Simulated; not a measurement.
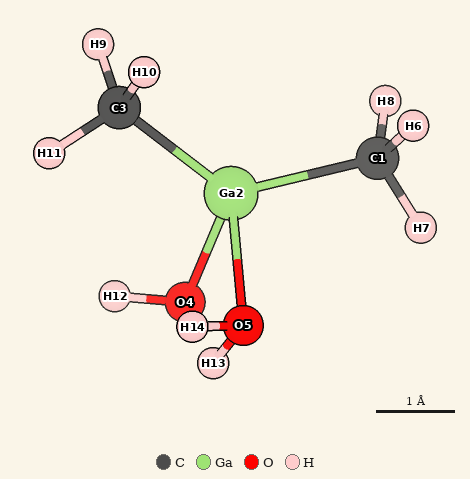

**Figure 1.** The starting structure (ball-and-stick view, seen at a tilt; atoms are numbered from 1 in the order of the input). Sticks mark near contacts. Bond lengths as drawn: C–Ga 1.96 to 1.97 Å, C–H 1.09 Å, Ga–O 1.86 to 2.20 Å and H–O 0.96 to 0.98 Å.

# C₂H₉GaO₂: molecular dynamics (part 1 of 3)

- system: C₂H₉GaO₂, SMILES [CH3][Ga-]([CH3])([OH])[OH2+]
- method: UKS revPBE-d4/def2-SVP

The geometry comes from this level: PBE0-D4/def2-TZVP. Figures and captions count atoms from 1; the log counts them from 0 in places.

## Input file
```yaml
crystal:
  periodic: [false, false, false]
  atoms:
    - {symbol: C, position_ang: [-1.465261, 1.456150, 0.246911]}
    - {symbol: Ga, position_ang: [-0.248963, -0.075948, 0.134794]}
    - {symbol: C, position_ang: [1.274523, -0.547676, 1.299533]}
    - {symbol: O, position_ang: [-0.956611, -1.498268, -0.832596]}
    - {symbol: O, position_ang: [0.681730, 0.230315, -1.831035]}
    - {symbol: H, position_ang: [-0.917215, 2.395259, 0.347091]}
    - {symbol: H, position_ang: [-2.084514, 1.507860, -0.650211]}
    - {symbol: H, position_ang: [-2.128258, 1.361924, 1.110446]}
    - {symbol: H, position_ang: [0.921916, -0.864221, 2.284760]}
    - {symbol: H, position_ang: [1.935486, 0.308872, 1.453627]}
    - {symbol: H, position_ang: [1.865134, -1.366889, 0.881867]}
    - {symbol: H, position_ang: [-0.717881, -2.366151, -0.504760]}
    - {symbol: H, position_ang: [0.204968, -0.603613, -2.039101]}
    - {symbol: H, position_ang: [1.622144, 0.033185, -1.872329]}
basis:
  gaussian: {orbitals: def2-SVP}
magnetization: {spin_polarized: true, initial_magnetization: 0}
hamiltonian: {xc: {name: revPBE}, dispersion: d4}
md: {timestep: 0.5 fs, n_steps: 30, ensemble: nve, temperature: 1000, initial_velocities: maxwell_boltzmann, seed: 711}
```

Command:
```bash
dft run in.yaml --threads 4 --pin off --events-out ev --progress --plain --max-ram 11315MiB
```

## The program's output
```
Functional definition: revPBE
  name "revPBE"
  cite "Zhang & Yang, Phys. Rev. Lett. 80, 890 (1998) doi:10.1103/PhysRevLett.80.890"
  cite "Perdew, Burke & Ernzerhof, Phys. Rev. Lett. 77, 3865 (1996) doi:10.1103/PhysRevLett.77.3865"
  parameter kappa = 1.245
  parameter beta = 0.06672455060314922
  exchange = pbe_x(kappa = kappa, mu = beta*pi^2/3)
  correlation = pbe_c(beta = beta)
1479 factors; their error is unknown
mean field evaluation 1: about -58654.8390 eV, gradient 7.4e1 eV
mean field evaluation 2: about -58602.0580 eV, gradient 1.3e2 eV
mean field evaluation 4: about -58676.8600 eV, gradient 7.4e0 eV
mean field evaluation 8: about -58677.0741 eV, gradient 2.4e-1 eV
mean field evaluation 16: about -58677.0215 eV, gradient 2.2e-4 eV
mean field -58677.02148423 eV, -2156.3407668320 hartree, gradient 4.3e-5 eV, S^2 0.000000; 0 other end points of the search recorded, 0 dependent functions left out
the calculation of the forces begins
reference -58677.02153521 eV, -2156.3407687054 hartree; 34, 34 occupied and 99, 99 virtual orbitals, 1479 factors
md step     0: t =     0.00 fs  T =  1000.0 K  F+E_penalty+E_count = -58677.77640646 eV  E_kin = 1.551120 eV  conserved = -58676.22528648 eV  (30 SCF iters)
these checks for a lower state are left out or cut short: starts, cluster_reference, orbital_swaps, neighbouring_geometries, increment
1479 factors; their error is unknown
mean field -58676.94393438 eV, -2156.3379169275 hartree, gradient 1.2e-5 eV, S^2 0.000000; 0 other end points of the search recorded, 0 dependent functions left out
the calculation of the forces begins
reference -58676.94398531 eV, -2156.3379187990 hartree; 34, 34 occupied and 99, 99 virtual orbitals, 1479 factors
md step     1: t =     0.50 fs  T =   950.5 K  F+E_penalty+E_count = -58677.69804357 eV  E_kin = 1.474263 eV  conserved = -58676.22378076 eV  (32 SCF iters, 3 dispersion substeps)
[... from here on the SCF iterations and repeated set-up lines of each step are left out, up to the last step ...]
md step     2: t =     1.00 fs  T =   860.3 K  F+E_penalty+E_count = -58677.55492613 eV  E_kin = 1.334402 eV  conserved = -58676.22052417 eV  (32 SCF iters, 3 dispersion substeps)
md step     3: t =     1.50 fs  T =   760.9 K  F+E_penalty+E_count = -58677.39750196 eV  E_kin = 1.180288 eV  conserved = -58676.21721399 eV  (32 SCF iters, 3 dispersion substeps)
md step     4: t =     2.00 fs  T =   683.5 K  F+E_penalty+E_count = -58677.27607278 eV  E_kin = 1.060258 eV  conserved = -58676.21581434 eV  (32 SCF iters, 3 dispersion substeps)
md step     5: t =     2.50 fs  T =   641.7 K  F+E_penalty+E_count = -58677.21225998 eV  E_kin = 0.995338 eV  conserved = -58676.21692206 eV  (31 SCF iters, 3 dispersion substeps)
md step     6: t =     3.00 fs  T =   625.9 K  F+E_penalty+E_count = -58677.19019494 eV  E_kin = 0.970873 eV  conserved = -58676.21932203 eV  (33 SCF iters, 3 dispersion substeps)
md step     7: t =     3.50 fs  T =   614.0 K  F+E_penalty+E_count = -58677.17367110 eV  E_kin = 0.952446 eV  conserved = -58676.22122521 eV  (32 SCF iters, 3 dispersion substeps)
md step     8: t =     4.00 fs  T =   587.1 K  F+E_penalty+E_count = -58677.13230035 eV  E_kin = 0.910626 eV  conserved = -58676.22167405 eV  (33 SCF iters, 3 dispersion substeps)
md step     9: t =     4.50 fs  T =   538.8 K  F+E_penalty+E_count = -58677.05661108 eV  E_kin = 0.835789 eV  conserved = -58676.22082247 eV  (32 SCF iters, 3 dispersion substeps)
md step    10: t =     5.00 fs  T =   475.5 K  F+E_penalty+E_count = -58676.95700512 eV  E_kin = 0.737632 eV  conserved = -58676.21937297 eV  (33 SCF iters, 3 dispersion substeps)
md step    11: t =     5.50 fs  T =   410.0 K  F+E_penalty+E_count = -58676.85391247 eV  E_kin = 0.635921 eV  conserved = -58676.21799110 eV  (33 SCF iters, 3 dispersion substeps)
md step    12: t =     6.00 fs  T =   355.0 K  F+E_penalty+E_count = -58676.76775029 eV  E_kin = 0.550699 eV  conserved = -58676.21705141 eV  (33 SCF iters, 3 dispersion substeps)
md step    13: t =     6.50 fs  T =   319.9 K  F+E_penalty+E_count = -58676.71287689 eV  E_kin = 0.496235 eV  conserved = -58676.21664195 eV  (33 SCF iters, 3 dispersion substeps)
md step    14: t =     7.00 fs  T =   308.9 K  F+E_penalty+E_count = -58676.69587532 eV  E_kin = 0.479213 eV  conserved = -58676.21666186 eV  (33 SCF iters, 3 dispersion substeps)
md step    15: t =     7.50 fs  T =   322.3 K  F+E_penalty+E_count = -58676.71687344 eV  E_kin = 0.499947 eV  conserved = -58676.21692637 eV  (33 SCF iters, 3 dispersion substeps)
md step    16: t =     8.00 fs  T =   357.8 K  F+E_penalty+E_count = -58676.77227433 eV  E_kin = 0.555008 eV  conserved = -58676.21726623 eV  (33 SCF iters, 3 dispersion substeps)
md step    17: t =     8.50 fs  T =   412.4 K  F+E_penalty+E_count = -58676.85728688 eV  E_kin = 0.639672 eV  conserved = -58676.21761487 eV  (33 SCF iters, 3 dispersion substeps)
md step    18: t =     9.00 fs  T =   482.7 K  F+E_penalty+E_count = -58676.96684744 eV  E_kin = 0.748782 eV  conserved = -58676.21806496 eV  (32 SCF iters, 3 dispersion substeps)
md step    19: t =     9.50 fs  T =   564.3 K  F+E_penalty+E_count = -58677.09418435 eV  E_kin = 0.875357 eV  conserved = -58676.21882761 eV  (33 SCF iters, 3 dispersion substeps)
md step    20: t =    10.00 fs  T =   649.7 K  F+E_penalty+E_count = -58677.22781645 eV  E_kin = 1.007773 eV  conserved = -58676.22004312 eV  (33 SCF iters, 3 dispersion substeps)
md step    21: t =    10.50 fs  T =   727.4 K  F+E_penalty+E_count = -58677.34984034 eV  E_kin = 1.128329 eV  conserved = -58676.22151145 eV  (32 SCF iters, 3 dispersion substeps)
md step    22: t =    11.00 fs  T =   784.4 K  F+E_penalty+E_count = -58677.43923739 eV  E_kin = 1.216641 eV  conserved = -58676.22259678 eV  (31 SCF iters, 3 dispersion substeps)
md step    23: t =    11.50 fs  T =   811.4 K  F+E_penalty+E_count = -58677.48115335 eV  E_kin = 1.258559 eV  conserved = -58676.22259390 eV  (31 SCF iters, 3 dispersion substeps)
md step    24: t =    12.00 fs  T =   809.3 K  F+E_penalty+E_count = -58677.47665282 eV  E_kin = 1.255249 eV  conserved = -58676.22140356 eV  (31 SCF iters, 3 dispersion substeps)
md step    25: t =    12.50 fs  T =   789.0 K  F+E_penalty+E_count = -58677.44357917 eV  E_kin = 1.223780 eV  conserved = -58676.21979905 eV  (31 SCF iters, 3 dispersion substeps)
md step    26: t =    13.00 fs  T =   764.9 K  F+E_penalty+E_count = -58677.40521977 eV  E_kin = 1.186387 eV  conserved = -58676.21883277 eV  (33 SCF iters, 3 dispersion substeps)
md step    27: t =    13.50 fs  T =   745.5 K  F+E_penalty+E_count = -58677.37525209 eV  E_kin = 1.156284 eV  conserved = -58676.21896841 eV  (33 SCF iters, 3 dispersion substeps)
md step    28: t =    14.00 fs  T =   729.3 K  F+E_penalty+E_count = -58677.35109943 eV  E_kin = 1.131276 eV  conserved = -58676.21982312 eV  (33 SCF iters, 3 dispersion substeps)
md step    29: t =    14.50 fs  T =   708.4 K  F+E_penalty+E_count = -58677.31944276 eV  E_kin = 1.098823 eV  conserved = -58676.22061976 eV  (33 SCF iters, 3 dispersion substeps)
these checks for a lower state are left out or cut short: starts, cluster_reference, orbital_swaps, neighbouring_geometries, increment
1479 factors; their error is unknown
mean field -58676.53466837 eV, -2156.3228766790 hartree, gradient 1.1e-5 eV, S^2 0.000000; 0 other end points of the search recorded, 0 dependent functions left out
the calculation of the forces begins
reference -58676.53472023 eV, -2156.3228785847 hartree; 34, 34 occupied and 99, 99 virtual orbitals, 1479 factors
1479 factors; their error is unknown
mean field evaluation 256: about -58676.5782 eV, gradient 1.4e0 eV
mean field -58676.53466837 eV, -2156.3228766790 hartree, gradient 1.1e-5 eV, S^2 0.000000; 1 other end points of the search recorded, 0 dependent functions left out
the calculation of the forces begins
reference -58676.53472023 eV, -2156.3228785847 hartree; 34, 34 occupied and 99, 99 virtual orbitals, 1479 factors
md step    30: t =    15.00 fs  T =   674.9 K  F+E_penalty+E_count = -58677.26757803 eV  E_kin = 1.046778 eV  conserved = -58676.22080025 eV  (33 SCF iters, 3 dispersion substeps)
```

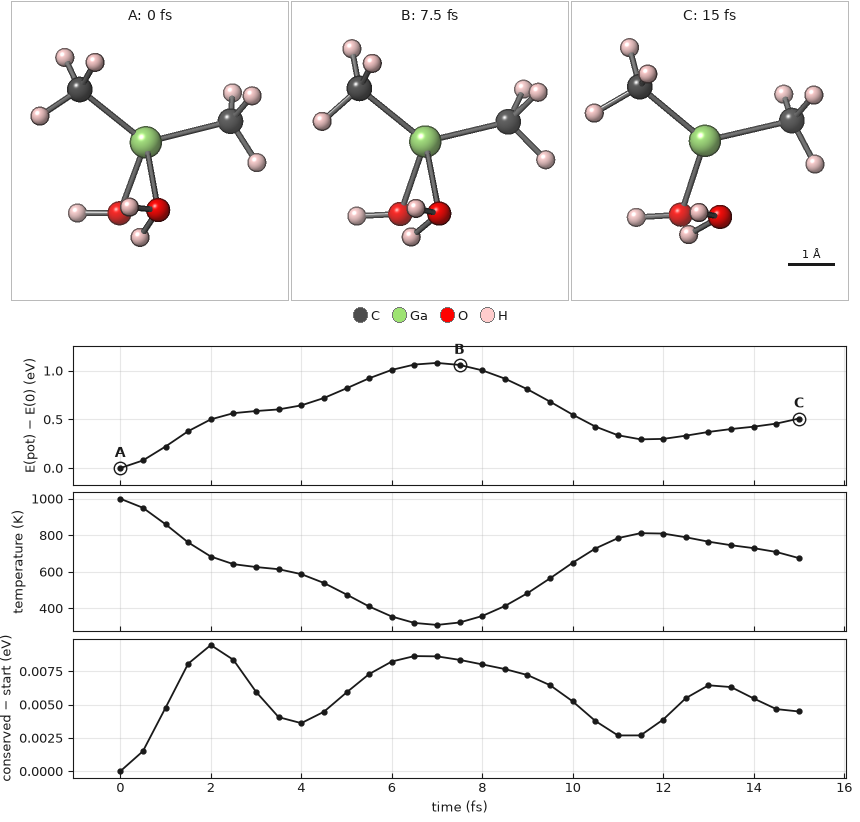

**Figure 2.** Frames of the molecular dynamics (ball-and-stick, seen at a tilt) above the curves, on which the letters mark them. The trajectory kept here has 31 frames over 15 fs. The temperature starts at 1000 K, ranges from 309 to 1000 K and averages 646 K over the second half. The potential energy ends 0.509 eV above its first value. The conserved quantity stays within 0.0095 eV. After an unweighted best fit of the last frame on the first, the root-mean-square displacement is 0.21 Å, and H11 has moved furthest (0.41 Å).

```
Total energy: -58677.26762989 eV, -2156.3498125178 hartree
Atom 0 at    -1.530389     1.461770     0.265298 Å, force     2.976113     0.914398    -0.576575 eV/Å
Atom 1 at    -0.222357    -0.072538     0.162400 Å, force    -1.192222     0.345858    -0.727384 eV/Å
Atom 2 at     1.215361    -0.551080     1.385305 Å, force     0.740487    -1.853188     0.585272 eV/Å
Atom 3 at    -0.989876    -1.494988    -0.865614 Å, force     0.640235     0.104615     0.171721 eV/Å
Atom 4 at     0.673083     0.231941    -1.989900 Å, force     1.516151    -0.555135     0.251721 eV/Å
Atom 5 at    -0.886193     2.460460     0.328376 Å, force    -1.449194    -1.658407     0.281707 eV/Å
Atom 6 at    -2.079485     1.455233    -0.673309 Å, force    -0.605284     0.037248    -0.317420 eV/Å
Atom 7 at    -2.089539     1.166101     1.142858 Å, force    -0.759278     0.461808     0.684427 eV/Å
Atom 8 at     0.859911    -0.715099     2.471706 Å, force     0.553393     0.803653    -1.104944 eV/Å
Atom 9 at     2.080554     0.145065     1.221241 Å, force    -0.319134    -0.183488     0.668946 eV/Å
Atom 10 at     1.597652    -1.604538     1.116340 Å, force    -0.259235     1.006737     0.061377 eV/Å
Atom 11 at    -0.566146    -2.350464    -0.654009 Å, force    -0.141850     0.035495     0.091215 eV/Å
Atom 12 at     0.410095    -0.749070    -1.947634 Å, force    -0.145752     0.724885    -0.265586 eV/Å
Atom 13 at     1.680849     0.258391    -2.099253 Å, force    -1.554430    -0.184478     0.195524 eV/Å
Dipole moment:     0.687313    -0.180200     0.003929 e Å
```

## Trajectory as extended XYZ (Å, eV, eV/Å), 31 frames, from step=0 to step=30
```
14
Properties=species:S:1:pos:R:3:forces:R:3 step=0 time_fs=0.0 energy=-58677.77641 temperature=1000.0
C    -1.4653    1.4562    0.2469    0.1964  -0.2326  -0.0401
Ga   -0.2490   -0.0759    0.1348    0.0633   0.1652   0.2299
C     1.2745   -0.5477    1.2995   -0.2170   0.0718  -0.2048
O    -0.9566   -1.4983   -0.8326   -0.4032   0.3624  -0.5445
O     0.6817    0.2303   -1.8310   -0.3186   0.9444   0.0022
H    -0.9172    2.3953    0.3471    0.2898   0.4940   0.0536
H    -2.0845    1.5079   -0.6502   -0.3219   0.0181  -0.4755
H    -2.1283    1.3619    1.1104   -0.3384  -0.0659   0.4507
H     0.9219   -0.8642    2.2848   -0.1897  -0.1663   0.5136
H     1.9355    0.3089    1.4536    0.3495   0.4508   0.0806
H     1.8651   -1.3669    0.8819    0.3113  -0.4315  -0.2142
H    -0.7179   -2.3662   -0.5048    0.2131  -0.6930   0.2605
H     0.2050   -0.6036   -2.0391   -0.2811  -0.6706  -0.0887
H     1.6221    0.0332   -1.8723    0.6464  -0.2470  -0.0232
14
Properties=species:S:1:pos:R:3:forces:R:3 step=1 time_fs=0.5 energy=-58677.69804 temperature=950.5
C    -1.4649    1.4498    0.2457    1.2251   0.4477   0.1639
Ga   -0.2479   -0.0759    0.1357    0.0039   0.1495   0.2420
C     1.2718   -0.5486    1.3017   -0.2102  -0.0573   0.0049
O    -0.9581   -1.4977   -0.8334   -0.3365   0.2518  -0.4596
O     0.6819    0.2291   -1.8369   -0.6416   1.7084   0.2269
H    -0.9370    2.4165    0.3634    0.1775   0.0197  -0.0906
H    -2.0884    1.5181   -0.6181   -0.7600   0.0371  -1.3023
H    -2.1246    1.3906    1.0860   -0.8244  -0.2841   1.2024
H     0.9207   -0.8415    2.3051   -0.0987  -0.1972   0.1789
H     1.9357    0.3057    1.4585    0.3839   0.4374  -0.0066
H     1.8520   -1.3754    0.8679    0.2133  -0.2811  -0.0205
H    -0.7115   -2.3688   -0.5110    0.1770  -0.5409   0.2119
H     0.2188   -0.5965   -2.0302   -0.6385  -1.3240  -0.2903
H     1.6131    0.0508   -1.8790    1.3291  -0.3671  -0.0612
14
Properties=species:S:1:pos:R:3:forces:R:3 step=2 time_fs=1.0 energy=-58677.55493 temperature=860.3
C    -1.4643    1.4436    0.2444    2.1566   1.0464   0.3733
Ga   -0.2469   -0.0758    0.1367   -0.0496   0.1332   0.2476
C     1.2691   -0.5496    1.3038   -0.1702  -0.1650   0.2245
O    -0.9596   -1.4972   -0.8342   -0.2475   0.0662  -0.3560
O     0.6820    0.2281   -1.8428   -0.8723   2.3395   0.4062
H    -0.9563    2.4377    0.3794    0.0987  -0.4361  -0.2408
H    -2.0941    1.5285   -0.5891   -1.1790   0.0758  -2.0586
H    -2.1229    1.4186    1.0645   -1.2659  -0.4551   1.8860
H     0.9193   -0.8193    2.3259   -0.0052  -0.2317  -0.1720
H     1.9368    0.3036    1.4634    0.3873   0.3848  -0.0965
H     1.8393   -1.3846    0.8539    0.1092  -0.1094   0.1842
H    -0.7046   -2.3728   -0.5168    0.1183  -0.3165   0.1389
H     0.2312   -0.5925   -2.0220   -0.9309  -1.8920  -0.4434
H     1.6072    0.0675   -1.8858    1.8504  -0.4401  -0.0934
```

Cost: the run behind this (14 atoms in its input) took 27 s (wall time) on 4 threads of AMD EPYC 9R45. The host was shared with other jobs. The program was a development build.
